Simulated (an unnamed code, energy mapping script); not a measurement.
## FeI2: energy mapping under PBE+U (4.5 eV)

How strongly do the moments of FeI2 couple under PBE+U (4.5 eV)? The plan is to run several orders and fit a Heisenberg model.

Calculated with the unnamed code; PBE with U = 4.5 eV on Fe d, ortho-atomic projectors; plane waves, U on orthogonalised atomic orbitals unless named otherwise, collinear spin, no spin–orbit coupling.

The database entry behind the starting cell has ideal inner coordinates that were not refined, so it need not match the best structure at ambient conditions.

### 1. The starting structure

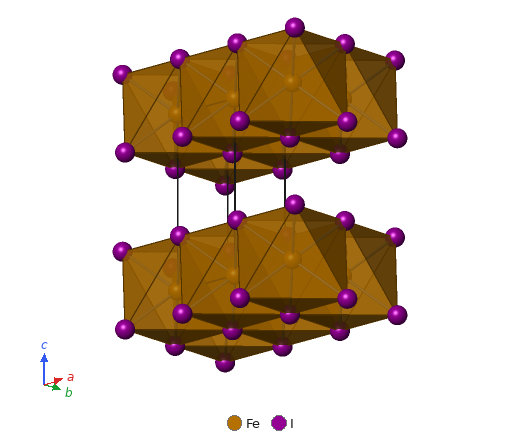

Start, viewed from a free direction; iron orange, iodine purple. 2×1×1 cells are drawn. Some periodic images of atoms are drawn too.

As a file:

```cif
data_structure
_symmetry_space_group_name_H-M 'P 1'
_symmetry_Int_Tables_number 1
_cell_length_a 4.0400
_cell_length_b 4.0400
_cell_length_c 6.7500
_cell_angle_alpha 90.000
_cell_angle_beta 90.000
_cell_angle_gamma 120.000
_cell_volume 95.41
loop_
_atom_site_label
_atom_site_type_symbol
_atom_site_fract_x
_atom_site_fract_y
_atom_site_fract_z
_atom_site_occupancy
Fe1 Fe 0.00000 0.00000 0.00000 1
I2 I 0.33333 0.66667 0.25000 1
I3 I 0.66667 0.33333 0.75000 1
```

The U corrects the self-interaction that lets semilocal functionals spread d and f electrons too far. Its value here is typed, not computed.

### 2. Which atoms carry moments

One run in the crystal's own cell, under PBE with U = 4.05 eV on Fe d, ortho-atomic projectors, shows which elements keep a moment. Transition or f elements with 0.3 μB or more enter the spin model; moments induced on other atoms do not.

input.yaml

```yaml
crystal:
  lattice:
    - [4.04, 0.0, 0.0]
    - [-2.02, 3.498742631, 0.0]
    - [0.0, 0.0, 6.75]
  atoms:
    - { symbol: Fe, position: [0.0, 0.0, 0.0], spin: 4.0 }
    - { symbol: I, position: [0.333333333, 0.666666667, 0.25] }
    - { symbol: I, position: [0.666666667, 0.333333333, 0.75] }
magnetization:
  spin_polarized: true
kpoints:
  mp_grid: { grid: [7, 7, 4] }
hamiltonian:
  xc: pbe
  hubbard:
    sites: [{ species: Fe, l: d, u_eff: 4.05 }]
    projectors: ortho-atomic
scf:
  occupations: { method: fermi_dirac, width: 0.05 }
output:
  eigenvalues: true
```

The run is started by

```
$ dft run input.yaml --threads 4 --pin off --max-ram 8192MiB --backend cpu --events-out ev --progress --plain --runs-dir out
```

Numbers of over 12 decimals in the logs are rounded to 6 here.

Log:

```text
Engine: dft, aarch64-unknown-linux-gnu
Pseudopotentials: kind: paw
Pseudopotential: Fe, paw, valence charge 16, recommended cutoff 420 eV (normal), Fe.paw
Pseudopotential: I, paw, valence charge 17, recommended cutoff 420 eV (normal), I.paw
Functional definition: PBE
  parameter kappa = 0.804
  parameter beta = 0.066725
  exchange = pbe_x(kappa = kappa, mu = beta*pi^2/3)
  correlation = pbe_c(beta = beta)
Crystal: 3 atoms, lattice volume = 95.411 Å³
Basis set: ecut = 420 eV, 1883 PW (Γ)
Bands: 33, of which v1, the nominal top of the filled ones, is band 25 counted from 1 (24 counted from 0)
Symmetry: 12 space group operations
Space group: P-3m1 (ITA 164), of the structure as read, at distance tolerance 4.6e-5 Å
Magnetic group: BNS 164.85 (UNI 1315), of the structure as read, at distance tolerance 4.6e-5 Å
k-points: 28 of 196
Non-local potential: Fe, projectors of the file, l = 0: 3, l = 1: 2, l = 2: 3, l = 3: 1
Non-local potential: I, projectors of the file, l = 0: 2, l = 1: 2, l = 2: 2, l = 3: 2
PAW form: soft (Blöchl's): semilocal exchange-correlation on the pseudo side does not see the compensation charge
PAW one-centre angular grid: Fe, 590 points (default); XC on 64 Gauss nodes
PAW one-centre angular grid: I, 590 points (default); XC on 64 Gauss nodes
Initial density: superposition of atomic densities (chi_scale 0.1, normalization cell, long waves kept (reshape's long-wave potential 0.11 eV rms))
Starting moments: Σ|m| = 4 μB on 1 of 3 sites
Initial wavefunctions: pseudopotential atomic-orbital guess
Functional: x = pbe(κ = 0.804, μ = 0.219515), c = pbe(β = 0.066725)
SCF iter   1: F=—  HF=-19508.012475 eV  |F-HF|=—  |Δ(HF+E_count)|=         —  Δρ=2.37e-1 (↑3.28e-2 ↓2.37e-1)  dr2=9.30e1  dr2_m=1.07e1  M=0.889 μB ∫|m|=1.144 μB  β_m=0.30  ethr=3.10e-3  ⟨swp⟩=7.6  Hψ=8452  notcnv=0  defer=5
preconditioner: auto → Kerker (q_TF=auto, 2.450 Å⁻¹)  [metal: Δε(μ)=0.028 eV  Ē_g=10.083 eV  σ=0.050 eV  W_gap=0.14  n_scr=22 (ndim 8)  ℏωp=17.8 eV  f_vac=0.065  D(μ)=3.54/eV (n_scr^D=34)]
spin=Collinear: Kerker preconditioning applied to the charge; magnetization (m = ρ↑ − ρ↓) channel mixes plain (no charge-response kernel on spin).
SCF iter   2: F=—  HF=-19506.306189 eV  |F-HF|=—  |Δ(HF+E_count)|=    1.71e0  Δρ=8.49e-2 (↑4.66e-2 ↓8.49e-2)  dr2=9.52e0  dr2_m=6.23e-1  M=4.000 μB ∫|m|=4.032 μB  β_m=1.00  ethr=3.10e-3  ⟨swp⟩=4.1  Hψ=4976  notcnv=0  defer=81
SCF iter   3: F=—  HF=-19504.489968 eV  |F-HF|=—  |Δ(HF+E_count)|=    1.82e0  Δρ=3.25e-2 (↑2.57e-2 ↓3.25e-2)  dr2=2.13e0  dr2_m=1.25e-2  M=4.000 μB ∫|m|=4.048 μB  β_m=1.00  ethr=3.10e-3  ⟨swp⟩=3.2  Hψ=4275  notcnv=0  defer=79
[...]
SCF 2 converged in 9 iterations: F = -19505.583192 eV  dr2 = 9.83e-9
[...]
spin=Collinear: Resta preconditioning applied to the charge; magnetization (m = ρ↑ − ρ↓) channel mixes plain (no charge-response kernel on spin).
[...]
SCF 3 converged in 7 iterations: F = -19505.584569 eV  dr2 = 2.91e-9
[...]
eigensolver tolerance schedule: the retry pair's looser diagonalisation over-reported the residual by 99032.24 of it (diagonalisation noise at an unbounded share of the residual, at the tolerance the schedule requests for it); recorded, not acted on — ethr = c·dr2/N_el stays at c = 1.0e-1
[...]
spin=Collinear: Resta preconditioning applied to the charge; magnetization (m = ρ↑ − ρ↓) channel mixes plain (no charge-response kernel on spin).
[...]
SCF 4 converged in 3 iterations: F = -19505.584569 eV  dr2 = 1.41e-10
Symmetry: 2 space group operations
k-points: 99 of 196
[...]
spin=Collinear: Resta preconditioning applied to the charge; magnetization (m = ρ↑ − ρ↓) channel mixes plain (no charge-response kernel on spin).
[...]
an SCF along what the orbitals of the run's state read of its open shells (or to have them read: on a GPU, or by another smearing), with 10 of the crystal's symmetry operations given up (99 k-points in place of 28), reached no lower state that the run goes on to. This is no proof of a minimum
SCF converged after 3 iterations
Magnetization: 4.0000 μB (27.0000 up, 23.0000 down)
Absolute magnetization: 4.0094 μB (∫|ρ↑−ρ↓|, with the PAW one-centre terms)
Spin contamination: 0.0096 ħ² per cell (⟨S²⟩ above its minimum at these occupations)
Per-site moments (μB) at R_I (Å): [(3.641745, 1.187555), (0.084765, 1.187555), (0.084765, 1.187555)]
Free energy (F): -19505.584569 eV
Harris-Foulkes:  -19505.584569 eV  (|F-HF|=3.64e-11)
Internal energy: -19505.584569 eV  (E = F + TS)
E sigma→0 (E₀):  -19505.584569 eV
Fermi energy:    7.820484 eV
--- Per-component energies (eV) ---
  E_band       = -1132.690948
  E_kinetic    = 715.686600
  E_local      = -7336.319840  (includes V_loc(G=0)·N_el)
  E_nonlocal   = 50.101120
  E_hartree    = 3496.218867
  E_xc         = -369.134748
  E_vxc        = -402.388787  (∫ρ·V_xc dr)
  E_hubbard    = 0.683836  (on-site DFT+U / exact-exchange correction)
  E_vhub       = -11.492576  (the Hubbard potential's part of the band-sum identity)
  E_paw        = -11004.819319  (= ΣΔE_a)
  E_vpaw       = -1140.715566  (= ΣTr[D̂ρ^β])
  E_aug_tail   = 0.000851  (compensation charges beyond the density's cutoff)
  E_ewald      = -5058.001937
  E_smearing   = -0.000000  (= −TS)
  E_closure    = 0.000000  (closes the sum)
  Σ components = -19505.584569   (vs F -19505.584569, Δ=0.00e0)
--- Band table (eV; the first three rows and the last of 120) ---
  k-point 0 ↑: bands = [... 21 lower, 2.8937, 6.5157, 6.5699, 6.6121, 6.8387, 6.8879, 10.1890, 11.4652, ... 4 higher]
  k-point 1 ↑: bands = [... 21 lower, 3.2129, 5.7365, 6.4850, 6.5221, 6.9353, 6.9856, 10.8509, 11.5360, ... 4 higher]
  k-point 2 ↑: bands = [... 21 lower, 3.8515, 4.7558, 6.4267, 6.4632, 7.0055, 7.0572, 11.4749, 11.5665, ... 4 higher]
  k-point 59 ↓: bands = [... 21 lower, 5.6403, 5.6440, 8.8369, 9.1491, 9.4883, 10.3973, 11.0631, 12.1603, ... 4 higher]
Occupation matrices written to <dir>
```

Elapsed: 1.8 min, on 4 threads of Arm Neoverse V2, shared host; peak memory 1.6 GiB; 7 min of CPU time.

Reading the cycles: dr2 is the Hartree energy of the density residual (eV), the measure of convergence; HF is the Harris–Foulkes estimate of the energy, which meets the free energy F at convergence.

Spin moment in the sphere by atom:

```
atom  spin moment in the sphere (μB)
 Fe1                            3.64
  I2                            0.08
  I3                            0.08
```

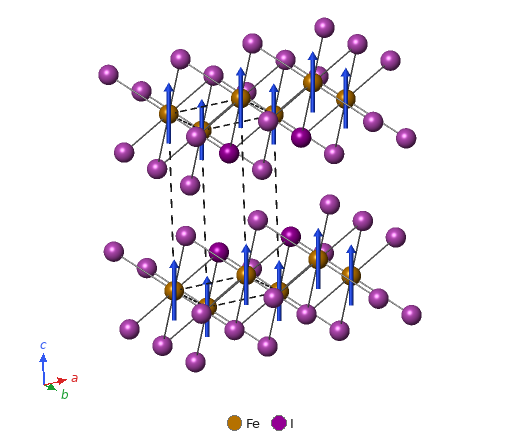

Spin moment in the sphere as arrows, the longest 3.64 μB. Up and down stand for the sign. Arrows give size and sign along the axis of quantisation, drawn up and down the page. 2×1×1 cells are drawn. Some periodic images of atoms are drawn too.

The run ends ferromagnetic; Fe carries the moments.

### 3. A run to fix the orbital filling

A corrected shell can settle in several orbital fillings. One parallel run, with an occupation width a fifth wider than the orders use, therefore is to supply the occupation matrices. All orders start from them.

Changes to input.yaml since step 2:

```diff
@@ -16,6 +16,6 @@
   hubbard:
-    sites: [{ species: Fe, l: d, u_eff: 4.05 }]
+    sites: [{ species: Fe, l: d, u_eff: 4.5 }]
     projectors: ortho-atomic
 scf:
-  occupations: { method: fermi_dirac, width: 0.05 }
+  occupations: { method: fermi_dirac, width: 0.06 }
 output:
```

Log:

```text
[...]
Crystal: 3 atoms, lattice volume = 95.411 Å³
Basis set: ecut = 420 eV, 1883 PW (Γ)
Bands: 33, of which v1, the nominal top of the filled ones, is band 25 counted from 1 (24 counted from 0)
Symmetry: 12 space group operations
[...]
k-points: 28 of 196
[...]
Starting moments: Σ|m| = 4 μB on 1 of 3 sites
[...]
SCF iter   1: F=—  HF=-19507.406238 eV  |F-HF|=—  |Δ(HF+E_count)|=         —  Δρ=2.30e-1 (↑3.22e-2 ↓2.30e-1)  dr2=8.78e1  dr2_m=9.98e0  M=1.008 μB ∫|m|=1.222 μB  β_m=0.30  ethr=3.10e-3  ⟨swp⟩=7.6  Hψ=8453  notcnv=0  defer=6
[...]
SCF iter   4: F=—  HF=-19504.165203 eV  |F-HF|=—  |Δ(HF+E_count)|=   8.61e-2  Δρ=1.55e-2 (↑8.48e-3 ↓1.55e-2)  dr2=6.41e-1  dr2_m=3.28e-2  M=3.998 μB ∫|m|=4.013 μB  β_m=0.30  ethr=3.10e-3  ⟨swp⟩=3.1  Hψ=4193  notcnv=0  defer=75
[...]
spin-set hold released at iteration 4 (site moments contracting): the magnetisation degrees of freedom join the quasi-Newton model from the next iteration; the mixer history was flushed
SCF iter   5: F=—  HF=-19504.277097 eV  |F-HF|=—  |Δ(HF+E_count)|=   1.12e-1  Δρ=1.06e-2 (↑3.59e-3 ↓1.06e-2)  dr2=1.91e-1  dr2_m=2.12e-2  M=4.000 μB ∫|m|=4.022 μB  β_m=0.49  ethr=1.28e-3  ⟨swp⟩=2.1  Hψ=2957  notcnv=0  defer=95
[...]
SCF iter  19: F=-19504.737675 eV  HF=-19504.737675 eV  |F-HF|=1.18e-8  |Δ(HF+E_count)|=   5.44e-8  Δρ=1.38e-6 (↑1.03e-6 ↓1.38e-6)  dr2=8.46e-9  dr2_m=1.38e-10  M=3.997 μB ∫|m|=4.011 μB  ethr=1.04e-10  ⟨swp⟩=1.6  Hψ=4726  notcnv=0
SCF 1 converged in 19 iterations: F = -19504.737675 eV  dr2 = 8.46e-9
[...]
Symmetry: 4 space group operations
k-points: 60 of 196
[...]
SCF 2 converged in 9 iterations: F = -19505.509193 eV  dr2 = 8.47e-9
[...]
SCF 3 converged in 7 iterations: F = -19505.510459 eV  dr2 = 1.61e-9
[...]
SCF 4 converged in 3 iterations: F = -19505.510459 eV  dr2 = 2.82e-10
Symmetry: 2 space group operations
k-points: 99 of 196
[...]
SCF converged after 3 iterations
Stability not told: the lowest value that the SCF's own minimisation read on its close, 1.3e-1 (residual 3.9e-3), is positive but too near zero to vouch for directions that it does not look along: no lower mode is shown, and none is ruled out
Magnetization: 4.0000 μB (27.0000 up, 23.0000 down)
Absolute magnetization: 4.0092 μB (∫|ρ↑−ρ↓|, with the PAW one-centre terms)
[...]
Per-site moments (μB) at R_I (Å): [(3.661167, 1.187555), (0.077520, 1.187555), (0.077520, 1.187555)]
Free energy (F): -19505.510459 eV
[...]
Internal energy: -19505.510459 eV  (E = F + TS)
E sigma→0 (E₀):  -19505.510459 eV
Entropy (-TS):   -0.000000 eV (-0.000 meV/atom)
Fermi energy:    7.886101 eV
[...]
--- Band table (eV; the first three rows and the last of 120) ---
  k-point 0 ↑: bands = [... 21 lower, 2.8431, 6.5263, 6.5796, 6.6215, 6.8287, 6.8770, 10.1811, 11.4599, ... 4 higher]
  k-point 1 ↑: bands = [... 21 lower, 3.1834, 5.7450, 6.4944, 6.5312, 6.9258, 6.9751, 10.8423, 11.5297, ... 4 higher]
  k-point 2 ↑: bands = [... 21 lower, 3.8289, 4.7670, 6.4370, 6.4730, 6.9952, 7.0460, 11.4635, 11.5592, ... 4 higher]
  k-point 59 ↓: bands = [... 21 lower, 5.6470, 5.6647, 8.9769, 9.2515, 9.6311, 10.5189, 11.0614, 12.1600, ... 4 higher]
Occupation matrices written to <dir>
```

It took 1.7 min on 4 threads; peak memory 1.6 GiB; 6.7 min of CPU time.

Numbers from this step:

```yaml
final_state: ferromagnetic
electrons_in_the_corrected_shells: 6.332 e
largest_moment: 3.661 μB
```

### 4. Parallel start in cell A (6 atoms)

Each cell gets its own parallel run on the same mesh, so that most of the mesh error cancels in the differences.

input.yaml

```yaml
crystal:
  lattice:
    - [-4.04, 0.0, 0.0]
    - [0.0, 6.997485262, 0.0]
    - [2.02, -3.498742631, -6.75]
  atoms:
    - { symbol: Fe, position: [0.0, 0.0, 0.0], spin: 4.0 }
    - { symbol: Fe, position: [0.5, 0.5, 0.0], spin: 4.0 }
    - { symbol: I, position: [0.875, 0.208333334, 0.75] }
    - { symbol: I, position: [0.375, 0.708333333, 0.75] }
    - { symbol: I, position: [0.125, 0.791666666, 0.25] }
    - { symbol: I, position: [0.625, 0.291666667, 0.25] }
magnetization:
  spin_polarized: true
kpoints:
  mp_grid: { grid: [7, 4, 7] }
hamiltonian:
  xc: pbe
  hubbard:
    sites:
      - { species: Fe, l: d, u_eff: 4.5 }
      - { site: 0, l: d, u_eff: 4.5, starting_ns: [{ spin: up, occupation_matrix: fe1_major }, { spin: down, occupation_matrix: fe1_minor }] }
      - { site: 1, l: d, u_eff: 4.5, starting_ns: [{ spin: up, occupation_matrix: fe1_major }, { spin: down, occupation_matrix: fe1_minor }] }
    projectors: ortho-atomic
    occupation_matrices:
      fe1_major:
        matrix:
          - [0.999, 0.0, 0.0, 0.0, 0.0]
          - [0.0, 0.998, 0.0, 0.0, 0.0]
          - [0.0, 0.0, 0.998, 0.0, 0.0]
          - [0.0, 0.0, 0.0, 0.998, 0.0]
          - [0.0, 0.0, 0.0, 0.0, 0.998]
      fe1_minor:
        matrix:
          - [0.023, -0.007, -0.004, -0.002, -0.004]
          - [-0.007, 0.188, -0.132, 0.181, -0.06]
          - [-0.004, -0.132, 0.341, -0.269, 0.181]
          - [-0.002, 0.181, -0.269, 0.569, -0.304]
          - [-0.004, -0.06, 0.181, -0.304, 0.219]
scf:
  occupations: { method: fermi_dirac, width: 0.05 }
output:
  eigenvalues: true
  write_density: true
  write_potential: true
  elf: true
  volumetric_format: npy
```

Log:

```text
Warning: crystal.symmetry: narrowed to the stabiliser of the occupation matrices — unitary ops 8 → 4; lowered by the specified shells (site 0, l: d), (site 1, l: d); largest admitted image defect 4.4e-16, smallest excluded 6.1e-1 — at a splitting's scale: the group the occupation matrices' own texture admits
[...]
Crystal: 6 atoms, lattice volume = 190.821 Å³
Basis set: ecut = 420 eV, 3759 PW (Γ)
Bands: 65, of which v1, the nominal top of the filled ones, is band 50 counted from 1 (49 counted from 0)
Symmetry: 4 space group operations
k-points: 99 of 196
[...]
Starting moments: Σ|m| = 8 μB on 2 of 6 sites
[...]
SCF iter   1: F=—  HF=-39015.068894 eV  |F-HF|=—  |Δ(HF+E_count)|=         —  Δρ=1.64e-1 (↑2.61e-2 ↓1.64e-1)  dr2=9.75e1  dr2_m=9.27e0  M=4.646 μB ∫|m|=4.651 μB  β_m=0.30  ethr=3.10e-3  ⟨swp⟩=7.4  Hψ=52069  notcnv=0  defer=75
[...]
SCF iter  11: F=-39011.021576 eV  HF=-39011.021576 eV  |F-HF|=1.28e-7  |Δ(HF+E_count)|=   2.19e-6  Δρ=2.78e-6 (↑2.45e-6 ↓2.78e-6)  dr2=9.37e-8  dr2_m=9.60e-10  M=8.000 μB ∫|m|=8.018 μB  ethr=1.00e-10  ⟨swp⟩=11.8  Hψ=68109  notcnv=0
SCF 1 converged in 11 iterations: F = -39011.021576 eV  dr2 = 9.37e-8
[...]
SCF converged after 11 iterations
Magnetization: 8.0000 μB (54.0000 up, 46.0000 down)
Absolute magnetization: 8.0182 μB (∫|ρ↑−ρ↓|, with the PAW one-centre terms)
[...]
Per-site moments (μB) at R_I (Å): [(3.661137, 1.187555), (3.661137, 1.187555), (0.077510, 1.187555), (0.077510, 1.187555), (0.077510, 1.187555), (0.077510, 1.187555)]
Free energy (F): -39011.021576 eV
[...]
Internal energy: -39011.021576 eV  (E = F + TS)
E sigma→0 (E₀):  -39011.021576 eV
Fermi energy:    7.885850 eV
[...]
--- Specified on-site occupations, and those of the state reported ---
  electrons in the specified blocks: 12.6620 specified, 12.6634 found
  site 1 (l=d) ↑: largest change of an orbital's occupation 0.0011; electrons 4.9910 specified, 4.9915 found; spectral distance 0.0014
[...]
site 0 (l=d) ↓: largest change of an orbital's occupation 0.0010; electrons 1.3400 specified, 1.3402 found; spectral distance 0.0009
[...]
--- Band table (eV; the first three rows and the last of 198) ---
  k-point 0 ↑: bands = [... 46 lower, 5.4172, 6.2667, 6.4017, 6.5261, 6.5794, 6.6213, 6.8286, 6.8769, ... 11 higher]
  k-point 1 ↑: bands = [... 46 lower, 5.3551, 6.2298, 6.2906, 6.4804, 6.5415, 6.5792, 6.8710, 6.9196, ... 11 higher]
  k-point 2 ↑: bands = [... 46 lower, 5.2505, 5.5649, 6.2045, 6.4800, 6.5166, 6.6373, 6.9425, 6.9922, ... 11 higher]
  k-point 98 ↓: bands = [... 46 lower, 8.8808, 9.2376, 9.3147, 9.4284, 9.6105, 9.6423, 10.2166, 10.3252, ... 11 higher]
Occupation matrices written to <dir>
```

Wall time 49 s (4 threads); peak memory 2 GiB; 3.2 min of CPU time.

Spin moment in the sphere by atom:

```
atom  spin moment in the sphere (μB)
 Fe1                            3.66
 Fe2                            3.66
  I3                            0.08
  I4                            0.08
  I5                            0.08
  I6                            0.08
```

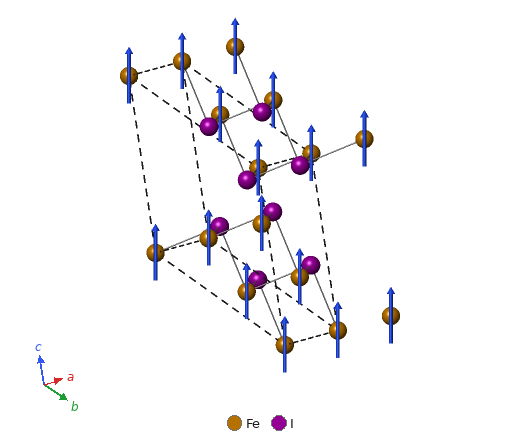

Spin moment in the sphere as arrows, the longest 3.66 μB. Up and down stand for the sign. Arrows give size and sign along the axis of quantisation, drawn up and down the page. Bonds to atoms that aren't drawn are left out. 2×1×1 cells are drawn. Some periodic images of atoms are drawn too.

The run ends ferromagnetic.

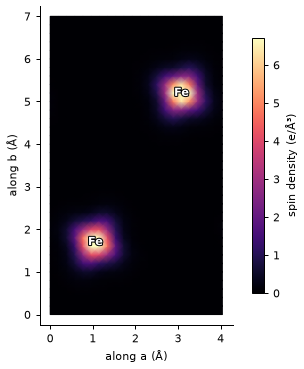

Spin density in the ab plane at fractional z = 0.000, with atoms of Fe within 0.2 Å of it. The map starts off the cell's origin, so that atoms lie inside it.

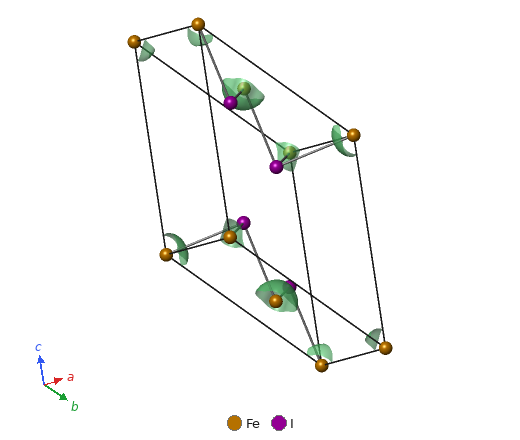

Surface of spin density = 0.55 e/Å³, which holds about 70 % of the integral of its size. Bonds to atoms that aren't drawn are left out.

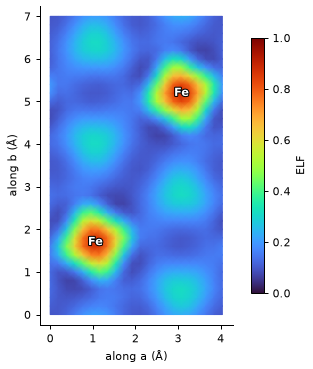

ELF in the ab plane at fractional z = 0.000, with atoms of Fe within 0.2 Å of it. It is the smooth field of the valence electrons, not physical close to the nuclei. The map starts off the cell's origin, so that atoms lie inside it.

(Part 1 of 3 ends here.)

[Logs and program files are shortened in this print: banners, set-up blocks, solver, clock and traceback lines can be left out without a mark of their own.]

[Logs are printed without paths, hosts, clocks, repeated set-up lines and the standing remarks that a program may print on its own settings, such as how far it seeks lower states.]

[Hosts, paths, dates, database ids (printed as entryN), source tags and the programs' standing remarks are cut or masked in the printed files.]

[Where a cell is said to come from a database of computed structures, the database is the Materials Project.]
